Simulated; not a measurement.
# V_S in Li2S (Fm-3m): charge-transition levels and formation energies

Charge states of V_S in Li2S (Fm-3m), set against the band edges. Model: a cell of 192 host atoms with 1 S taken out.

Program: an electronic-structure code. Level of theory: place-levels on PBEsol runs: charge-transition levels and formation energies with image-charge correction and potential alignment at the atomic sites. Results are calculated unless marked as measured.

In doubt: the hybrid run may have settled on a false gap or state (in some of the runs), so the values of those runs are not to be relied on; a hybrid run on one k-point (in some of the runs), which bears on gaps, levels and energies.

**1. The starting structure**

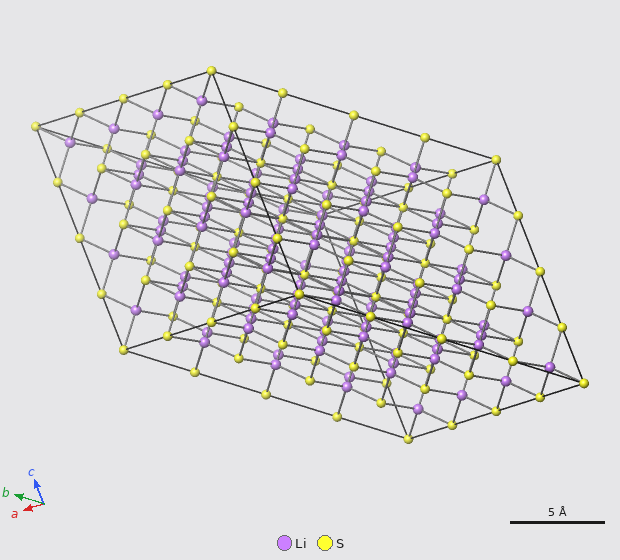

The cell as given, from a free direction (lithium purple, sulfur yellow). Some periodic images of atoms are drawn too.

The cell holds 191 atoms: 128 Li and 63 S. Cell: a = 15.994 Å, b = 15.994 Å, c = 15.994 Å, α = 60.0°, β = 60.0°, γ = 60.0°. It derives from Li2S (space group Fm-3m). Nearest the centre at fractional (0.500, 0.500, 0.500): Li64 at 2.45 Å, Li128 at 2.45 Å, Li125 at 2.45 Å, Li67 at 2.45 Å, Li76 at 2.45 Å, Li112 at 2.45 Å, Li80 at 2.45 Å, Li116 at 2.45 Å.

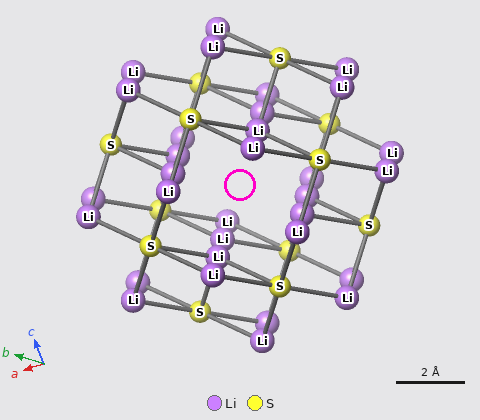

The atoms within 5 Å of the centre. A ring marks the centre wherever it is empty.

Screening for the image-charge correction: ε∞ = 3.96, ε0 = 7.46, computed on the host (DFPT, PBEsol).

The cell's shortest repeat is 16.0 Å.

**2. Charge states**

A transition level is the Fermi level at which two charge states cost the same, so each charge needs its own total energy, at its own relaxed structure.

Random displacements of about 0.05 Å break the site symmetry at the start, so that the relaxation can reach a distorted minimum if there is one. Forces are taken at the zone centre alone. The cell holds 1 electron more than the neutral one, with a uniform background that keeps it neutral on the whole. The electron count is odd, so at least one spin is unpaired; this run locks the moment at 1 μB.

One state's input; the others differ in charge, spin, start and seed, and in occupations where the table says so.

Input file qm1_M1.relax/input.yaml:

```yaml
crystal:
  lattice:
    - [0.0, 2.82744091, 2.82744091]
    - [2.82744091, 0.0, 2.82744091]
    - [2.82744091, 2.82744091, 0.0]
  atoms:
    - { symbol: Li, position: [0.75, 0.75, 0.75] }
    - { symbol: Li, position: [0.25, 0.25, 0.25] }
    - { symbol: S, position: [0.0, 0.0, 0.0] }
  supercell: [4, 4, 4]
  defects: [{ vacancy: 128 }]
total_charge: -1
basis:
  ecutwfc: 420
  xc_grid: 2
hamiltonian:
  xc: pbesol
kpoints:
  mp_grid: { grid: [1, 1, 1] }
magnetization:
  spin_polarized: true
  initial_magnetization: 1
  spin_locking: { lock_magnetization: hard }
scf:
  occupations: { method: fixed }
  max_iter: 100
output:
  forces: true
  charged_corrections:
    epsilon: 3.96
    static_epsilon: 7.46
    defect_position: [0.5, 0.5, 0.5]
relax:
  f_tol: 0.02
  max_steps: 60
  random_displacement: { amplitude: 0.05, seed: 4417 }
checkpoint:
  write: "../qm1_M1.relax.run"
  compress: false
  write_wavefunctions: true
  write_every: 100000
```

The run is started by

```console
$ dft run input.yaml --threads 32 --pin off --max-ram 131891MiB --backend cuda --events-out ev --progress --plain --runs-dir out
```

The run of this state that the levels use, under PBEsol:

Input file qm1_M1.semi/input.yaml:

```yaml
crystal:
  checkpoint: "../qm1_M1.relax.run"
  host: checkpoint
total_charge: -1
basis:
  ecutwfc: 420
  xc_grid: 2
hamiltonian:
  xc: pbesol
kpoints:
  mp_grid: { grid: [1, 1, 1] }
magnetization:
  spin_polarized: true
  initial_magnetization: 1
  spin_locking: { lock_magnetization: hard }
scf:
  occupations: { method: fermi_dirac, width: 0.01 }
  max_iter: 100
output:
  forces: true
  charged_corrections:
    epsilon: 3.96
    static_epsilon: 7.46
    defect_position: [0.5, 0.5, 0.5]
  eigenvalues: true
  eigenstates: { localisation: true }
  efg: {}
checkpoint:
  read: "../qm1_M1.relax.run"
  write: "../qm1_M1.semi.run"
  compress: false
  write_wavefunctions: false
  write_every: 100000
```

Relaxations under PBEsol at the zone centre alone; times on 1 × NVIDIA GB200 with 32 threads of Arm Neoverse V2, shared host:

```
charge  moment (μB)  occupations        outcome  steps  largest displacement against the far atoms (Å)   time
    −1            1        fixed      converged      6                                            0.02  8.6 s
     0            0        fixed      converged      4                                            0.02  4.9 s
    +1            1        fixed      converged      4                                            0.19  5.9 s
    +2            0        fixed  not converged      -                                               -  4.2 s
    +2            0  fermi-dirac      converged      5                                            0.44  6.5 s
```

Single points under PBEsol at the zone centre alone; times on 1 × NVIDIA GB200 with 32 threads of Arm Neoverse V2, shared host:

```
charge  moment (μB)  occupations    outcome   time
    −1            1  fermi-dirac  converged  6.8 s
     0            0  fermi-dirac  converged  3.2 s
    +1            1  fermi-dirac  converged  6.5 s
    +2            0  fermi-dirac  converged  2.4 s
```

Relaxations under HSE06 form with 0.3 exact exchange at the zone centre alone; times on 1 × NVIDIA GB200 with 32 threads of Arm Neoverse V2, shared host:

```
charge  moment (μB)  occupations    outcome  steps  largest displacement against the far atoms (Å)  time
    −1            1        fixed  converged      1                                            0.02  19 s
     0            0        fixed  converged      1                                            0.02  11 s
    +1            1        fixed  converged      1                                            0.19  18 s
    +2            0  fermi-dirac  converged      2                                            0.45  19 s
```

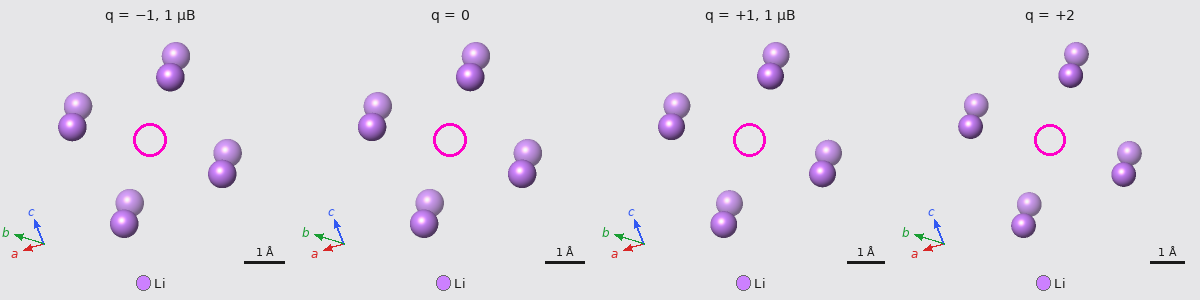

The structures near the centre after relaxation with HSE06 form with 0.3 exact exchange, by charge. A ring marks the centre wherever it is empty. Bonds to atoms that aren't drawn are left out.

Distances (Å) from the ideal centre to the nearest atoms after relaxation with HSE06 form with 0.3 exact exchange:

```
charge  moment (μB)       1.       2.       3.       4.       5.       6.
    −1            1  Li 2.46  Li 2.46  Li 2.46  Li 2.46  Li 2.47  Li 2.47
     0            0  Li 2.46  Li 2.46  Li 2.46  Li 2.47  Li 2.47  Li 2.47
    +1            1  Li 2.63  Li 2.63  Li 2.63  Li 2.63  Li 2.64  Li 2.64
    +2            0  Li 2.90  Li 2.90  Li 2.90  Li 2.90  Li 2.90  Li 2.90
```

**3. Levels against the band edges, PBEsol**

A charged cell interacts with its images and the background, and its potential has another zero than the host's. place-levels removes the first by a point-charge model, screened by the static dielectric constant since the ions have relaxed around the charge, and the second by comparing potentials at atoms far from the defect.

The host is a run of the defect-free crystal in the same cutoffs, grids and k-points, so that basis and sampling errors cancel in part in the differences. The host is run in a cell of 3 atoms on a matching mesh. Its band edges are searched through the zone by a band path, so the gap is smaller than, or equal to, that on the mesh. Chemical potentials are energies per atom of S (S12 rings, Pnnm, not the stable S8 form), run with the same functional and cutoff.

Input file levels.semi.yaml:

```yaml
host:
  run: host.semi.run
states: [qm1_M1.semi.run, q0.semi.run, qp1_M1.semi.run, qp2.semi.run]
geometry_from:
  qm1_M1.semi.run: qm1_M1.relax.run
  q0.semi.run: q0.relax.run
  qp1_M1.semi.run: qp1_M1.relax.run
  qp2.semi.run: qp2.relax_smeared.run
chemical_potentials:
  S:
    energy: -884.879081
    dataset: "<sha256 of the dataset>"
```

The run is started by

```console
$ dft place-levels levels.semi.yaml -- --threads 32 --pin off --max-ram 131891MiB
```

Numbers of over 12 decimals in the logs are rounded to 6 here.

The program printed:

```text
[... repeated set-up lines and file paths are left out, and long positions are rounded to six places ...]
(+2/+1) 1.167 eV above the valence edge, 2.032 eV under the conduction edge
(+1/0) 1.920 eV above the valence edge, 1.279 eV under the conduction edge
(0/-1) 3.244 eV above the valence edge (+3.308 eV without the band-filling correction), in the conduction band
formation energy of charge +2: +1.486 eV with the Fermi level at the valence edge
formation energy of charge +1: +2.653 eV with the Fermi level at the valence edge
formation energy of charge 0: +4.573 eV with the Fermi level at the valence edge
formation energy of charge -1: +7.816 eV with the Fermi level at the valence edge
  edges by pbesol, gap 3.199 eV; the host is sampled to repeats of 15.99 Å
  the defect's cells are sampled to repeats of 15.99 Å, like sampling
  charge +2: -81995.4703 eV with its correction of +0.626 eV, at epsilon 7.46, aligned at sites: -0.0783 eV, mean over 61 atomic sites at or beyond 8.00 Å from the defect at [0.5000, 0.5000, 0.5000], with +0.000000 for the charge's moments and without [...]
  charge +1: -81991.8517 eV with its correction of +0.122 eV, at epsilon 7.46, aligned at sites: -0.0734 eV, mean over 61 atomic sites at or beyond 8.00 Å from the defect at [0.5000, 0.5000, 0.5000], with +0.000000 for the charge's moments and without [...]
  charge 0: +0.000 eV for its dipole among its images, +0.000 omitted
  charge -1: -81981.7195 eV with its correction of +0.206 eV, at epsilon 7.46, aligned at sites: -0.0105 eV, mean over 61 atomic sites at or beyond 8.00 Å from the defect at [0.5000, 0.5000, 0.5000], with +0.000000 for the charge's moments and without [...]
  states[0] (qm1_M1.semi.run): levels filled in part (TS 0.003 eV): its energy is of no whole electron's
  of states[3] (qp2.semi.run): how wide its charge is, is not read beside other atoms or cores, and a band state would take no correction. [...]
  of states[2] (qp1_M1.semi.run): how wide its charge is, is not read beside other atoms or cores, and a band state would take no correction. [...]
  of states[1] (q0.semi.run): its only k-point is the zone centre, where a defect's energies can be off by tenths of an eV or more: see "From the zone centre to a mesh" in the quickstart
  of states[0] (qm1_M1.semi.run): how wide its charge is, is not read beside other atoms or cores, and a band state would take no correction. [...]
```

Elapsed: 0.54 s, on 32 threads of Arm Neoverse V2, shared host.

Levels between the charges placed, in eV above the valence top:

```
        gap (eV)  (+2/+1)  (+1/0)  (0/−1)
PBEsol      3.20     1.17    1.92    3.24
```

Corrections by state:

```
charge  moment (μB)  image terms and alignment (eV)  band filling (eV)  ε used  over the lowest of its charge, as the program ranks them, band filling apart (eV)
    +2          0.0                           0.626                  -    7.46                                                                              0.000
    +1          1.0                           0.122                  -    7.46                                                                              0.000
     0          0.0                           0.000                  -       -                                                                              0.000
    −1          1.0                           0.206             -0.064    7.46                                                                              0.000
```

From the program's caveats on the states, each cut to its opening words:

- charge +2, +1 (1 μB), −1 (1 μB): how wide its charge is, is not read beside other atoms or cores, and a band state would take no correction
- charge +2, +1 (1 μB), 0, −1 (1 μB): its only k-point is the zone centre, where a defect's energies can be off by tenths of an eV or more
- charge +1 (1 μB), −1 (1 μB): flagged: stability check not made
- charge −1 (1 μB): a band-filling correction moves a carrier to the host's band edge, which changes its energy by -0.064 eV

The host's formation energy from the elements is -1.360 eV per atom; it sets how far the chemical potentials can move.

Limit set by the element alone; other compounds of these elements are not counted. Chemical potentials from the elements' reference states: Li 0.00 eV, S -4.08 eV. Formation energies (Li-rich), with the Fermi level at the valence top and at the conduction bottom (gap 3.20 eV):

```
charge  at valence top (eV)  at conduction bottom (eV)  correction included (eV)
    +2                -2.59                       3.80                      0.63
    +1                -1.43                       1.77                      0.12
     0                 0.49                       0.49                      0.00
    −1                 3.74                       0.54                      0.14
```

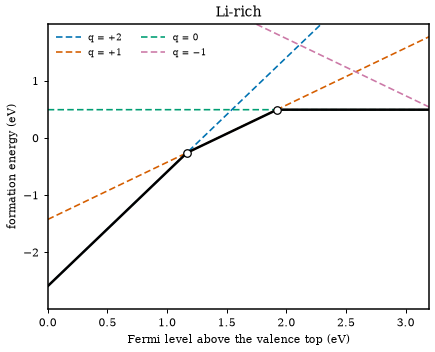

Formation energy against Fermi level; the thick line follows the lowest charge state and circles mark the transition levels.

Limit set by the element alone; other compounds of these elements are not counted. Chemical potentials from the elements' reference states: S 0.00 eV, Li -2.04 eV. Formation energy by charge state (S-rich; gap 3.20 eV):

```
charge  at valence top (eV)  at conduction bottom (eV)  correction included (eV)
    +2                 1.49                       7.88                      0.63
    +1                 2.65                       5.85                      0.12
     0                 4.57                       4.57                      0.00
    −1                 7.82                       4.62                      0.14
```

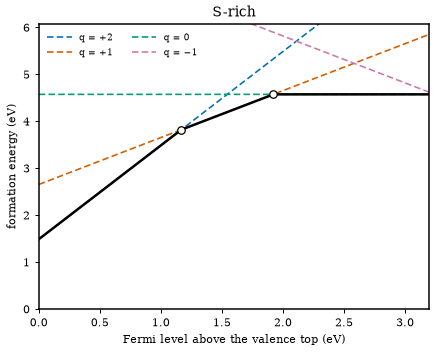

Formation energy against Fermi level; the thick line follows the lowest charge state and circles mark the transition levels.

Charge transition levels, in eV, zero at the valence-band top of the host:

```
     conduction bottom  valence top
V_S               3.20         0.00
```

```
       level  energy (eV)
V_S  (+2/+1)         1.17
V_S   (+1/0)         1.92
V_S   (0/−1)         3.24
```

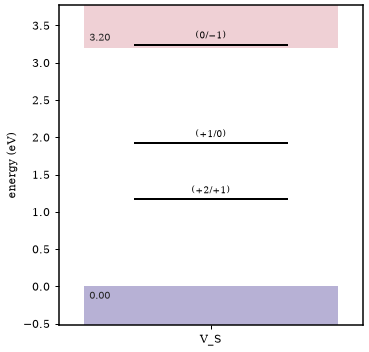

Charge transition levels. Shaded: valence and conduction bands.

**4. Levels against the band edges, HSE06 form with 0.3 exact exchange**

Exact exchange opens the gap and lessens the self-interaction that spreads bound carriers; this run is a single point that starts from the saved hybrid relaxation.

qm1_M1.hyb/input.yaml, as its differences from qm1_M1.semi/input.yaml of step 2:

```diff
@@ -1,3 +1,3 @@
 crystal:
-  checkpoint: "../qm1_M1.relax.run"
+  checkpoint: "../qm1_M1.hrelax.run"
   host: checkpoint
@@ -8,3 +8,3 @@
 hamiltonian:
-  xc: pbesol
+  xc: { preset: hse06, exx: 0.3 }
 kpoints:
@@ -28,4 +28,4 @@
 checkpoint:
-  read: "../qm1_M1.relax.run"
-  write: "../qm1_M1.semi.run"
+  read: "../qm1_M1.hrelax.run"
+  write: "../qm1_M1.hyb.run"
   compress: false
```

It took 34 s on 1 × NVIDIA GB200 with 32 threads; peak memory 4.2 GiB.

Input file levels.hyb.yaml:

```yaml
host:
  run: host.hyb.run
states: [qm1_M1.hyb.run, q0.hyb.run, qp1_M1.hyb.run, qp2.hyb.run]
geometry_from:
  qm1_M1.hyb.run: qm1_M1.hrelax.run
  q0.hyb.run: q0.hrelax.run
  qp1_M1.hyb.run: qp1_M1.hrelax.run
  qp2.hyb.run: qp2.hrelax.run
```

The run is started by

```console
$ dft place-levels levels.hyb.yaml -- --threads 32 --pin off --max-ram 131891MiB
```

The program printed:

```text
Error: host: the host and the defect's cells were not made alike: the functional
```

It took 0.38 s on 32 threads.

The program refused the input before any cycle.

The program's message: “Error: host: the host and the defect's cells were not made alike: the functional”

**5. Summary of results**

| Item | Value |
| --- | --- |
| gap of the host | 3.20 eV (PBEsol) |
| level (plus 2/plus 1) | 1.17 eV above the valence top |
| level (plus 1/0) | 1.92 eV above the valence top |
| level (0/minus 1) | 3.24 eV above the valence top, past the conduction bottom (3.31 eV above the valence top without the band-filling term) |
| lowest of the charges placed, just above the valence top (0.02 eV) | +2 |
| lowest of the charges placed, just below the conduction bottom (0.02 eV) | 0 |
| lowest formation energy at mid-gap of the charges run, Li-rich | 0.17 eV |
| lowest formation energy at mid-gap of the charges run, S-rich | 4.25 eV |

What this shows: Of the charges placed (−1, 0, +1 and +2), the lowest changes at 1.17 eV (+2/+1) and 1.92 eV (+1/0) above the valence top, in a gap of 3.20 eV. Charges above +2 were not placed, so these runs say nothing of levels that involve them. States placed: +2 at 0 μB; +1 at 1 μB; 0 at 0 μB; −1 at 1 μB. Other spin states or structures, where not listed, weren't placed. The program finds carriers beyond a band edge of the host and adds a band-filling term at charge −1 (-0.06 eV); steps to such a charge show no bound level, and a defect level inside a band would be read the same way. What this leaves open: PBEsol makes the gap too small and tends to spread out bound carriers.

[Logs are printed without paths, hosts, clocks, repeated set-up lines and the standing remarks that a program may print on its own settings, such as how far it seeks lower states.]

[Hosts, paths, dates, database ids (printed as entryN), source tags and the programs' standing remarks are cut or masked in the printed files.]

[Where a table of states has a column of steps, it counts the stored structures, which are thinned; the runs took as many ionic steps or more.]

[A defect's name tells the site on which it was built; relaxed atoms can leave that site.]

[For some hosts the program warned that the k-mesh of the response run may be too coarse for force constants and the static dielectric constant; such warnings are not shown here.]
